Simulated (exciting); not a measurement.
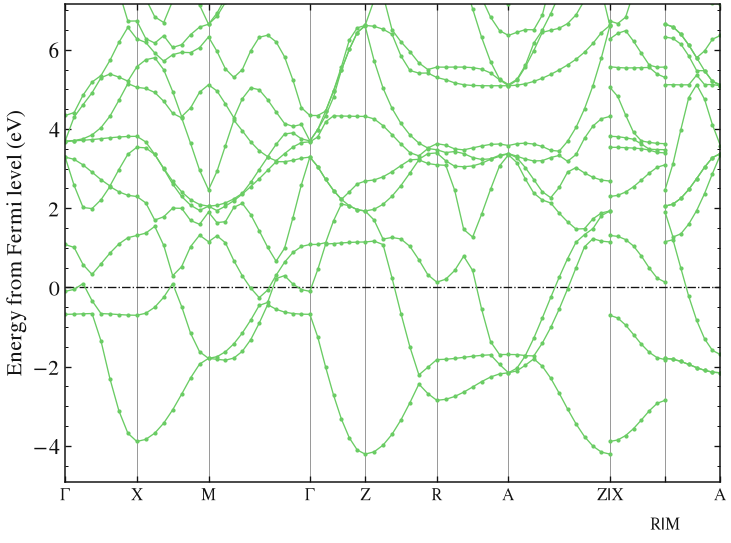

Describe the figure.

Band structure of CaPb, space group P4/mmm (No. 123), 2 atoms in the cell (a = 3.567 Å, c = 4.628 Å (tetragonal axes)). Level of theory: LDA, all-electron LAPW+lo, shipped species files, valence relativity iora*, no spin polarisation, no spin-orbit coupling, 8×8×6 k mesh, Gaussian smearing of 0.05 eV; code exciting. Energies are counted from the Fermi level.

A metal: bands cross the Fermi level along this path. At Γ the nearest levels lie 0.10 eV below and 1.08 eV above the Fermi level.

Spin-orbit coupling is left out, which matters for Pb. The cell comes from a database of computed structures, and whether it is the stable form of this composition wasn't checked. Bands are joined in order of energy, so crossings between the computed points show as kinks or gaps.

Timing: the LDA band structure behind this (2 atoms in its input) needed 6.3 min of wall time on one thread of Arm Neoverse N1. Launch command: `OMP_NUM_THREADS=1 exciting_smp`. The host was shared with other jobs.
